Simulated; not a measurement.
# SrSn2As2: structure and electronic properties, part 2 of 3

This session takes SrSn2As2 and sets out to find the equilibrium cell and see whether it has a gap, which orbitals make up the states near it and how charge is shared.

DFT PBEsol, scalar-relativistic, plane waves, PAW.

**3. The relaxation**

The input, input.yaml:

```yaml
crystal:
  lattice:
    - [2.102, 1.2135902658, 8.9086666667]
    - [-2.102, 1.2135902658, 8.9086666667]
    - [0.0, -2.4271805317, 8.9086666667]
  atoms:
    - { symbol: Sr, position: [0.0, 0.0, 0.0] }
    - { symbol: Sn, position: [0.2086, 0.2086, 0.2086] }
    - { symbol: Sn, position: [0.7914, 0.7914, 0.7914] }
    - { symbol: As, position: [0.40736, 0.40736, 0.40736] }
    - { symbol: As, position: [0.59264, 0.59264, 0.59264] }
basis:
  ecutwfc: 420
kpoints:
  mp_grid: { grid: [12, 12, 12] }
hamiltonian:
  xc: pbesol
scf:
  occupations: { method: gaussian, width: 0.01 }
output:
  forces: true
  stress: true
  eigenvalues: true
  write_density: true
  write_potential: true
  elf: true
  volumetric_format: npy
relax:
  adjacent_minimum: "off"
  f_tol: 0.005
  max_steps: 80
  cell: { stress_tol: 0.05 }
```

The run is started by

```console
$ dft run input.yaml --threads 2 --pin off --max-ram 5120MiB --backend cpu --events-out ev --progress --plain --runs-dir out
```

Log:

```text
Warning: RAYON_NUM_THREADS=2 ignored (pool sized by the plan → 2); use --threads N
basis.fft_grid_basis auto: the FFT boxes are laid along the combinations [[1, -1, 0], [0, 1, 0], [0, -1, 1]] of the cell's own vectors, 4.204, 9.233 and 4.204 Å long. The dense box has 30×64×30 points. Along the cell's own vectors, as sized, it would have 64×64×64, 4.55 times as many. Of the 12 symmetry operations that the crystal satisfies within crystal.symmetry.tolerance (time reversal apart; of a slab, those that keep its plane) the dense box along the cell's own vectors carries 12, and the one as laid loses 8 of those. basis.fft_grid_basis: typed keeps the cell's own vectors: state it where this run's energies or levels are differenced outside the engine with another run's, or held beside a run that keeps those vectors. Those combinations have planes normal to reciprocal vector 3, as the cell's own vectors have. Each planar average written beside output.write_density, output.write_potential has a row for each plane of the box: 30. The volumetric files lie along those combinations, not along the cell's own vectors: a cube or XSF file states them, and fields.json those of NumPy files.
Engine: dft, x86_64-unknown-linux-gnu
Pseudopotentials: kind: paw
Pseudopotential: Sr, paw, valence charge 10, recommended cutoff 420 eV (normal), Sr.paw
Pseudopotential: Sn, paw, valence charge 14, recommended cutoff 420 eV (normal), Sn.paw
Pseudopotential: As, paw, valence charge 15, recommended cutoff 420 eV (normal), As.paw
Functional definition: PBEsol
  exchange = pbesol_x
  correlation = pbesol_c
Crystal: 5 atoms, lattice volume = 136.354 Å³
Basis set: ecut = 420 eV, 2621 PW (Γ), FFT grids on a1−a2, a2, −a2+a3, exchange–correlation on 60×128×60 points (8 copies of the dense FFT grid, shifted against one another)
Bands: 41, of which v1, the nominal top of the filled ones, is band 34 counted from 1 (33 counted from 0)
Symmetry: 12 space group operations
Space group: R-3m (ITA 166), of the structure as read, at distance tolerance 5.1e-5 Å
k-points: 189 of 1728
Non-local potential: Sr, projectors of the file, l = 0: 3, l = 1: 2, l = 2: 2
Non-local potential: Sn, projectors of the file, l = 0: 2, l = 1: 2, l = 2: 2, l = 3: 2
Non-local potential: As, projectors of the file, l = 0: 2, l = 1: 2, l = 2: 3, l = 3: 1
PAW form: soft (Blöchl's): semilocal exchange-correlation on the pseudo side does not see the compensation charge
PAW frozen core: Sr, regenerated for the run's functional, and the local potential with it (the file was generated under x = pbe(κ = 0.804, μ = 0.2195149727645171), c = pbe(β = 0.06672455060314922))
PAW frozen core: Sn, regenerated for the run's functional, and the local potential with it (the file was generated under x = pbe(κ = 0.804, μ = 0.2195149727645171), c = pbe(β = 0.06672455060314922))
PAW frozen core: As, regenerated for the run's functional, and the local potential with it (the file was generated under x = pbe(κ = 0.804, μ = 0.2195149727645171), c = pbe(β = 0.06672455060314922))
PAW one-centre angular grid: Sr, 110 points (default); XC on 64 Gauss nodes
PAW one-centre angular grid: Sn, 590 points (default); XC on 64 Gauss nodes
PAW one-centre angular grid: As, 590 points (default); XC on 64 Gauss nodes
Initial density: superposition of atomic densities (neutral atoms: chi_scale 0, normalization atom), corrected by the library's trained network
Initial wavefunctions: pseudopotential atomic-orbital guess
Functional: x = pbesol(κ = 0.804, μ = 0.12345679012345678), c = pbesol(β = 0.046)
SCF iter   1: F=—  HF=-25020.615816 eV  |F-HF|=—  |Δ(HF+E_count)|=         —  Δρ=3.02e-3  dr2=2.10e-2  ethr=1.77e-3  ⟨swp⟩=9.1  Hψ=37105  notcnv=0  defer=1
preconditioner: auto → Resta (q_TF=auto, 2.430 Å⁻¹)  ε∞=4.5  [insulator: Δε(μ)=0.043 eV  Ē_g=7.594 eV  σ=0.010 eV  W_gap=1.00  n_scr=36 (ndim 8)  ℏωp=14.2 eV  f_vac=0.000  D(μ)=0.01/eV (n_scr^D=0)  ε∞_Penn≈4.5]
SCF iter   2: F=—  HF=-25020.610014 eV  |F-HF|=—  |Δ(HF+E_count)|=   5.80e-3  Δρ=1.58e-3  dr2=6.97e-3  ethr=3.09e-5  ⟨swp⟩=3.0  Hψ=12865  notcnv=0  defer=497
SCF iter   3: F=—  HF=-25020.608775 eV  |F-HF|=—  |Δ(HF+E_count)|=   1.24e-3  Δρ=7.09e-4  dr2=9.96e-4  ethr=1.03e-5  ⟨swp⟩=2.5  Hψ=9209  notcnv=0  defer=497
SCF iter   4: F=—  HF=-25020.608619 eV  |F-HF|=—  |Δ(HF+E_count)|=   1.56e-4  Δρ=1.58e-4  dr2=3.85e-5  ethr=1.46e-6  ⟨swp⟩=2.0  Hψ=9574  notcnv=0  defer=497
SCF iter   5: F=—  HF=-25020.608626 eV  |F-HF|=—  |Δ(HF+E_count)|=   6.91e-6  Δρ=4.82e-5  dr2=3.29e-6  ethr=5.66e-8  ⟨swp⟩=2.0  Hψ=13501  notcnv=0  defer=497
SCF iter   6: F=—  HF=-25020.608626 eV  |F-HF|=—  |Δ(HF+E_count)|=   3.95e-7  Δρ=1.50e-5  dr2=9.09e-7  ethr=4.84e-9  ⟨swp⟩=2.0  Hψ=13630  notcnv=0  defer=497
SCF iter   7: F=-25020.608626 eV  HF=-25020.608626 eV  |F-HF|=1.41e-8  |Δ(HF+E_count)|=   6.82e-8  Δρ=5.20e-6  dr2=6.25e-8  ethr=1.47e-10  ⟨swp⟩=13.6  Hψ=66718  notcnv=0
SCF 1 converged in 7 iterations: F = -25020.608626 eV  dr2 = 6.25e-8
relax step   1: F+E_penalty+E_count = -25020.60862632 eV  Δ(F+E_penalty+E_count) = +0.000e0 eV  max|allowed force component| = 6.880e-2 eV/Å  Δτ_max = 0.0000 Å  P = -0.148 GPa  Ω = 136.354 Å³  (7 SCF iters, dr2 threshold 1.00e-7 eV, accepted)
Crystal: 5 atoms, lattice volume = 135.656 Å³
Basis set: ecut = 420 eV, 2603 PW (Γ), FFT grids on a1−a2, a2, −a2+a3, exchange–correlation on 60×128×60 points (8 copies of the dense FFT grid, shifted against one another)
Initial density: handed on by an earlier stage of this run
Initial wavefunctions: those handed on with the density
iter 1 solved again at ethr=4.68e-6 eV; its pass at ethr=3.10e-3 eV (dr2=3.18e-3 eV) is discarded
SCF iter   1: F=—  HF=-25020.612288 eV  |F-HF|=—  |Δ(HF+E_count)|=         —  Δρ=8.60e-4  dr2=3.33e-3  ethr=4.68e-6  ⟨swp⟩=3.3  Hψ=42905  notcnv=0
preconditioner: auto → Resta (q_TF=auto, 2.432 Å⁻¹)  ε∞=4.5  [insulator: Δε(μ)=0.051 eV  Ē_g=7.626 eV  σ=0.010 eV  W_gap=1.00  n_scr=36 (ndim 8)  ℏωp=14.3 eV  f_vac=0.000  D(μ)=0.00/eV (n_scr^D=0)  ε∞_Penn≈4.5]
SCF iter   2: F=—  HF=-25020.611737 eV  |F-HF|=—  |Δ(HF+E_count)|=   5.51e-4  Δρ=4.16e-4  dr2=2.76e-4  ethr=4.68e-6  ⟨swp⟩=3.1  Hψ=10365  notcnv=0
SCF iter   3: F=—  HF=-25020.611661 eV  |F-HF|=—  |Δ(HF+E_count)|=   7.56e-5  Δρ=1.54e-4  dr2=4.38e-5  ethr=4.05e-7  ⟨swp⟩=2.0  Hψ=8981  notcnv=0
SCF iter   4: F=—  HF=-25020.611652 eV  |F-HF|=—  |Δ(HF+E_count)|=   9.15e-6  Δρ=3.26e-5  dr2=2.13e-6  ethr=6.43e-8  ⟨swp⟩=2.0  Hψ=9149  notcnv=0
SCF iter   5: F=-25020.611652 eV  HF=-25020.611652 eV  |F-HF|=3.66e-7  |Δ(HF+E_count)|=   1.54e-7  Δρ=1.07e-5  dr2=2.11e-7  ethr=7.35e-10  ⟨swp⟩=13.3  Hψ=69706  notcnv=0
SCF 2 converged in 5 iterations: F = -25020.611652 eV  dr2 = 2.11e-7
  Residual-converged pass: ⟨swp⟩=1.0  Hψ=8511  notcnv=0  max |occ|·‖R‖ = 7.1e-9 eV (tolerance 1.0e-8 eV)  dr2=2.11e-7  dr2_onsite=3.41e-7  max |Δocc| = 2.0e-12
relax step   2: F+E_penalty+E_count = -25020.61165189 eV  Δ(F+E_penalty+E_count) = -3.026e-3 eV  max|allowed force component| = 1.911e-2 eV/Å  Δτ_max = 0.0162 Å  P = -0.013 GPa  Ω = 135.656 Å³  energy of the carried Pulay correction = +1.037e-4 eV  (5 SCF iters, dr2 threshold 5.00e-7 eV, accepted)
Crystal: 5 atoms, lattice volume = 135.310 Å³
iter 1 solved again at ethr=5.43e-7 eV; its pass at ethr=3.10e-3 eV (dr2=3.69e-4 eV) is discarded
SCF iter   1: F=—  HF=-25020.611728 eV  |F-HF|=—  |Δ(HF+E_count)|=         —  Δρ=5.60e-4  dr2=3.96e-4  ethr=5.43e-7  ⟨swp⟩=3.6  Hψ=42677  notcnv=0
preconditioner: auto → Resta (q_TF=auto, 2.433 Å⁻¹)  ε∞=4.5  [insulator: Δε(μ)=0.058 eV  Ē_g=7.644 eV  σ=0.010 eV  W_gap=1.00  n_scr=36 (ndim 8)  ℏωp=14.3 eV  f_vac=0.000  D(μ)=0.00/eV (n_scr^D=0)  ε∞_Penn≈4.5]
SCF iter   2: F=—  HF=-25020.611649 eV  |F-HF|=—  |Δ(HF+E_count)|=   7.92e-5  Δρ=3.07e-4  dr2=7.10e-5  ethr=5.43e-7  ⟨swp⟩=2.0  Hψ=8779  notcnv=0
SCF iter   3: F=—  HF=-25020.611635 eV  |F-HF|=—  |Δ(HF+E_count)|=   1.38e-5  Δρ=1.15e-4  dr2=1.05e-5  ethr=1.04e-7  ⟨swp⟩=2.0  Hψ=11566  notcnv=0
SCF iter   4: F=—  HF=-25020.611633 eV  |F-HF|=—  |Δ(HF+E_count)|=   1.39e-6  Δρ=1.45e-5  dr2=3.89e-7  ethr=1.54e-8  ⟨swp⟩=2.0  Hψ=13986  notcnv=0
SCF iter   5: F=—  HF=-25020.611633 eV  |F-HF|=—  |Δ(HF+E_count)|=   3.12e-7  Δρ=6.57e-6  dr2=5.93e-8  ethr=5.72e-10  ⟨swp⟩=2.0  Hψ=14168  notcnv=0
SCF iter   6: F=-25020.611633 eV  HF=-25020.611633 eV  |F-HF|=4.66e-10  |Δ(HF+E_count)|=   1.25e-9  Δρ=1.53e-6  dr2=4.64e-9  ethr=3.35e-11  ⟨swp⟩=9.1  Hψ=50109  notcnv=0
SCF 3 converged in 6 iterations: F = -25020.611633 eV  dr2 = 4.64e-9
relax step   3: F+E_penalty+E_count = -25020.61163309 eV  Δ(F+E_penalty+E_count) = +1.880e-5 eV  max|allowed force component| = 2.942e-2 eV/Å  Δτ_max = 0.0118 Å  P = +0.049 GPa  Ω = 135.310 Å³  energy of the carried Pulay correction = +1.552e-4 eV  (6 SCF iters, dr2 threshold 2.28e-8 eV, rejected (line search))
[... 12 lines left out ...]
relax step   4: F+E_penalty+E_count = -25020.61173199 eV  Δ(F+E_penalty+E_count) = -8.010e-5 eV  max|allowed force component| = 2.481e-2 eV/Å  Δτ_max = 0.0053 Å  P = +0.017 GPa  Ω = 135.570 Å³  energy of the carried Pulay correction = +1.165e-4 eV  (8 SCF iters, accepted)
[... 8 lines left out ...]
relax step   5: F+E_penalty+E_count = -25020.61182190 eV  Δ(F+E_penalty+E_count) = -8.991e-5 eV  max|allowed force component| = 9.787e-4 eV/Å  Δτ_max = 0.0033 Å  P = +0.002 GPa  Ω = 135.552 Å³  energy of the carried Pulay correction = +1.192e-4 eV  (4 SCF iters, dr2 threshold 3.85e-8 eV, accepted)
Initial wavefunctions: pseudopotential atomic-orbital guess (no wavefunctions were taken with the density)
iter 1 solved again at ethr=1.80e-6 eV; its pass at ethr=3.10e-3 eV (dr2=1.22e-3 eV) is discarded
SCF iter   1: F=—  HF=-25020.611706 eV  |F-HF|=—  |Δ(HF+E_count)|=         —  Δρ=1.05e-5  dr2=6.45e-8  ethr=1.80e-6  ⟨swp⟩=3.2  Hψ=56042  notcnv=0
eigensolver tolerance schedule: the retry pair's looser diagonalisation over-reported the residual by 18962.23 of it (diagonalisation noise at an unbounded share of the residual, at the tolerance the schedule requests for it); recorded, not acted on — ethr = c·dr2/N_el stays at c = 1.0e-1
preconditioner: auto → Resta (q_TF=auto, 2.432 Å⁻¹)  ε∞=4.5  [insulator: Δε(μ)=0.056 eV  Ē_g=7.638 eV  σ=0.010 eV  W_gap=1.00  n_scr=36 (ndim 8)  ℏωp=14.3 eV  f_vac=0.000  D(μ)=0.00/eV (n_scr^D=0)  ε∞_Penn≈4.5]
SCF iter   2: F=—  HF=-25020.611709 eV  |F-HF|=—  |Δ(HF+E_count)|=   2.97e-6  Δρ=6.06e-6  dr2=2.55e-8  ethr=9.49e-11  ⟨swp⟩=4.2  Hψ=22197  notcnv=0
SCF iter   3: F=—  HF=-25020.611709 eV  |F-HF|=—  |Δ(HF+E_count)|=   9.94e-9  Δρ=2.87e-6  dr2=7.40e-9  ethr=3.75e-11  ⟨swp⟩=2.0  Hψ=11215  notcnv=0
SCF iter   4: F=—  HF=-25020.611709 eV  |F-HF|=—  |Δ(HF+E_count)|=   5.20e-9  Δρ=7.74e-7  dr2=1.18e-9  ethr=1.09e-11  ⟨swp⟩=2.0  Hψ=12096  notcnv=0
SCF iter   5: F=—  HF=-25020.611709 eV  |F-HF|=—  |Δ(HF+E_count)|=  1.49e-10  Δρ=4.53e-7  dr2=2.61e-10  ethr=1.73e-12  ⟨swp⟩=2.4  Hψ=10055  notcnv=0
SCF iter   6: F=-25020.611709 eV  HF=-25020.611709 eV  |F-HF|=2.91e-11  |Δ(HF+E_count)|=  8.73e-11  Δρ=1.78e-7  dr2=4.41e-11  ethr=1.00e-12  ⟨swp⟩=5.0  Hψ=41142  notcnv=0
SCF 6 converged in 6 iterations: F = -25020.611709 eV  dr2 = 4.41e-11
relax step   6: F+E_penalty+E_count = -25020.61170880 eV  Δ(F+E_penalty+E_count) = +1.131e-4 eV  max|allowed force component| = 9.563e-4 eV/Å  Δτ_max = 0.0000 Å  P = +0.002 GPa  Ω = 135.552 Å³  stress off target by 2.97e-3 GPa  SCF on the basis re-selected at this cell (its energy is not comparable with the rows above)  (6 SCF iters)
basis re-selected at this cell: Δ(F+E_penalty+E_count) = +1.131e-4 eV, ΔP = -0.000 GPa vs the last step (what re-selecting the basis moved, of the pressure what is left beyond the Pulay correction that the steps carried, after the strain that the cell walked since its last selection, with what the two solves' SCF thresholds leave and, on support functions, any second-order correction that the steps lacked; it is no measure of the basis error at this ecutwfc). This SCF's stress stands 2.97e-3 GPa from its target on what of the cell is left free (relax.cell.stress_tol is 5.00e-2 GPa) and its largest allowed force component is 9.56e-4 eV/Å (relax.f_tol is 5.00e-3 eV/Å): within both
SCF converged after 6 iterations
Free energy (F): -25020.611709 eV
Harris-Foulkes:  -25020.611709 eV  (|F-HF|=2.91e-11)
Internal energy: -25020.611709 eV  (E = F + TS)
E sigma→0 (E₀):  -25020.611709 eV
Entropy (-TS):   -0.000000 eV (-0.000 meV/atom)
Fermi energy:    9.938545 eV
--- Per-component energies (eV) ---
  E_band       = -759.352949
  E_kinetic    = 826.794252
  E_local      = -6305.147415  (includes V_loc(G=0)·N_el)
  E_nonlocal   = -1194.949864
  E_hartree    = 3357.643097
  E_xc         = -1089.216561
  E_vxc        = -515.870825  (∫ρ·V_xc dr)
  E_paw        = -14358.613273  (= ΣΔE_a)
  E_vpaw       = -285.465360  (= ΣTr[D̂ρ^β])
  E_aug_tail   = 0.000013  (compensation charges beyond the density's cutoff)
  E_ewald      = -6259.758842
  E_core_change = 2.636884  (= ΣΔE_core)
  E_smearing   = -0.000000  (= −TS)
  E_closure    = 0.000000  (closes the sum)
  Σ components = -25020.611709   (vs F -25020.611709, Δ=0.00e0)
--- Forces (eV/Å), atoms counted from 1 ---
  atom   1  Sr     0.00000000     0.00000000    -0.00000000
  atom   2  Sn     0.00000000    -0.00000000     0.00095633
  atom   3  Sn    -0.00000000     0.00000000    -0.00095633
  atom   4  As     0.00000000    -0.00000000     0.00003122
  atom   5  As    -0.00000000     0.00000000    -0.00003122
  max |Σ_I F_I| component: 4.63e-18 eV/Å
--- Stress (GPa, compression-positive) ---
        0.002968       0.000000       0.000000
        0.000000       0.002968       0.000000
        0.000000       0.000000      -0.001416
  P = ⅓ Tr σ = 0.0015 GPa (0.015 kbar)
--- Band table (eV; the first three rows and the last of 189) ---
  k-point 0: bands = ["-25.7591", "-25.7202", "-25.7202", "-25.7202", "-25.7202", "-25.6917", "-25.6917", "-25.6916", "-25.6916", "-25.6774", "-25.6771", "-11.9669", "-11.9669", "-11.9172", "-11.9172", "-11.9036", "-11.8633", "-11.8633", "-11.8469", "-11.8316", "-11.8316", "-7.9689", "-7.7477", "-7.7477", "-2.5715", "-1.8676", "1.9114", "5.2186", "7.3497", "8.0103", "8.0103", "8.4588", "8.4588", "9.8930", "10.0808", "10.8546", "10.8546", "12.5442", "12.6314", "12.8591", "12.8591"]
  k-point 1: bands = ["-25.7607", "-25.7202", "-25.7201", "-25.7201", "-25.7188", "-25.6917", "-25.6917", "-25.6916", "-25.6905", "-25.6773", "-25.6771", "-11.9663", "-11.9662", "-11.9174", "-11.9153", "-11.9019", "-11.8642", "-11.8641", "-11.8485", "-11.8324", "-11.8313", "-7.9629", "-7.7658", "-7.7513", "-2.5021", "-1.8265", "1.9564", "5.0353", "7.2310", "7.8873", "7.9731", "8.0025", "8.2385", "9.7975", "10.4531", "11.0879", "11.1411", "12.1706", "12.5161", "12.6972", "12.7460"]
  k-point 2: bands = ["-25.7645", "-25.7201", "-25.7200", "-25.7200", "-25.7158", "-25.6917", "-25.6917", "-25.6916", "-25.6872", "-25.6773", "-25.6769", "-11.9646", "-11.9645", "-11.9185", "-11.9102", "-11.8966", "-11.8678", "-11.8660", "-11.8527", "-11.8342", "-11.8305", "-7.9465", "-7.8144", "-7.7609", "-2.2997", "-1.7074", "2.0676", "4.5486", "6.4936", "7.6235", "7.7903", "7.8752", "7.9846", "9.1810", "10.8506", "11.4004", "11.5847", "11.6700", "12.5039", "12.5207", "12.7896"]
  k-point 188: bands = ["-25.7591", "-25.7202", "-25.7202", "-25.7202", "-25.7202", "-25.6917", "-25.6917", "-25.6916", "-25.6916", "-25.6774", "-25.6771", "-11.9669", "-11.9669", "-11.9171", "-11.9171", "-11.9036", "-11.8633", "-11.8633", "-11.8469", "-11.8317", "-11.8317", "-7.9695", "-7.7477", "-7.7477", "-2.3079", "-2.2050", "2.2549", "4.5016", "7.9958", "7.9958", "8.4611", "8.4611", "8.4629", "9.2609", "10.0135", "11.2994", "11.2994", "11.7605", "11.9233", "11.9233", "12.8481"]
--- Relaxed structure (5 steps of the walk, 4 accepted, 1 SCFs on fresh bases) ---
  F+E_penalty+E_count = -25020.61170880 eV   max|allowed force component| = 9.563e-4 eV/Å   (the final SCF, on the basis selected at the relaxed cell)
  cell:  # Å, volume = 135.5518 Å³
    - [2.106913619293603, 1.2164271452419608, 8.814979669432184]
    - [-2.106913619293603, 1.2164271452419608, 8.814979669432184]
    - [6.633885624014948e-34, -2.432854290533395, 8.814979669425357]
  atoms:
    - { symbol: Sr, position: [-8.519137028446553e-20, -8.519137028446517e-20, -8.519137028316544e-20] }
    - { symbol: Sn, position: [0.20846537640651722, 0.20846537640651722, 0.20846537640651724] }
    - { symbol: Sn, position: [0.7915346235934829, 0.7915346235934829, 0.7915346235934829] }
    - { symbol: As, position: [0.40697273344649604, 0.40697273344649604, 0.40697273344649604] }
    - { symbol: As, position: [0.5930272665535042, 0.5930272665535042, 0.5930272665535041] }
```

It took 2.7 min on 2 threads of Intel Xeon Platinum 8375C at 2.90GHz (Ice Lake), shared host; peak memory 1 GiB.

Relaxation path:

| step | E - E(step 1) (eV/cell) | largest force component (eV/Å) | pressure (GPa) | volume (Å³) |
| --- | --- | --- | --- | --- |
| 1 | 0.0000 | 0.0688 | -0.15 | 136.35 |
| 2 | -0.0030 | 0.0191 | -0.01 | 135.66 |
| 3 | -0.0030 | 0.0294 | 0.05 | 135.31 |
| 4 | -0.0031 | 0.0248 | 0.02 | 135.57 |
| 5 | -0.0032 | 0.0010 | 0.00 | 135.55 |
| 6 | -0.0031 | 0.0010 | 0.00 | 135.55 |

Step 1 is the start. Step 6 repeats the geometry before it on a plane-wave basis chosen anew for that cell, so its energy need not be comparable with the rows above. Step 3 was tried and not accepted.

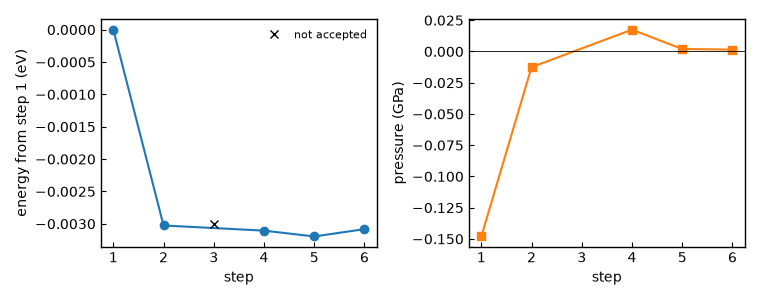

Energy and pressure along the relaxation.

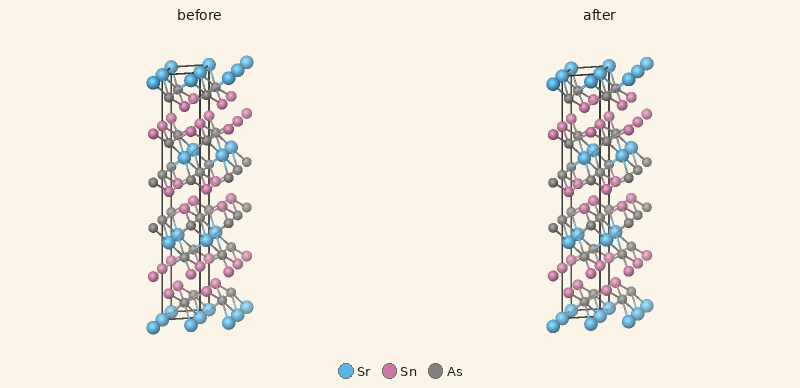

The structure before (left) and after (right) the relaxation, drawn at the same scale.

Lengths and angles in the start's conventional setting:

|  | before | after | change |
| --- | --- | --- | --- |
| a (Å) | 4.204 | 4.214 | +0.2 % |
| b (Å) | 4.204 | 4.214 | +0.2 % |
| c (Å) | 26.726 | 26.445 | -1.1 % |
| volume (Å³/atom) | 27.27 | 27.11 | -0.6 % |
| shortest distance (Å) | 2.780 | 2.785 | +0.2 % |
| space group (0.01 Å) | R-3m | R-3m | same |

The run keeps the 12 symmetry operations of the start, so it could not have lowered the symmetry.

Axes a, b and c in the maps are those of this run's conventional cell (a, b, c = 4.214, 4.214, 26.445 Å).

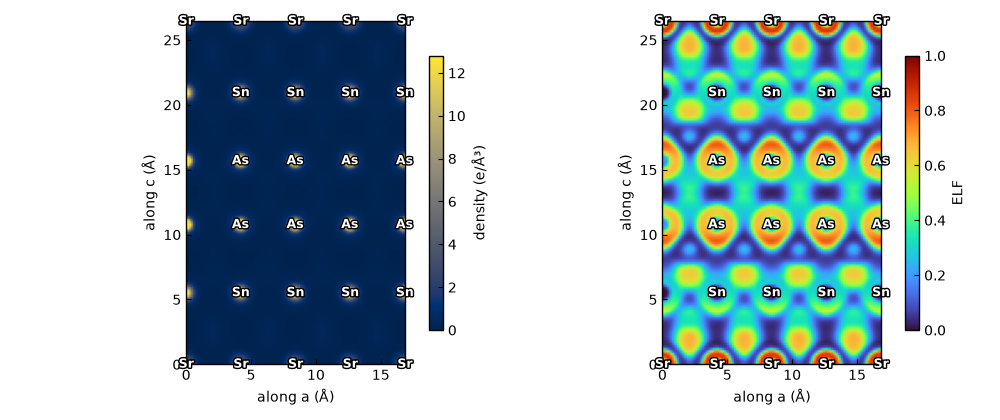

Density (left) and ELF (right) in a lattice plane of the grid's cell (edges 4.21 and 26.44 Å, at 0.000 of the third edge), which holds Sr and Sn and As. Only atoms in the plane are labelled; the density scale stops at 12.81 e/Å³. Both are smooth fields of the valence electrons: close to the nuclei they are not physical.

The highest ELF values outside the cores: 0.80 beside As, off the lines to its neighbours, 1.2 Å from As; 0.70 on the As–Sn line, 1.1 Å from As; 0.55 beside Sn, off the lines to its neighbours, 1.4 Å from Sn.

[end of part 2 of 3]
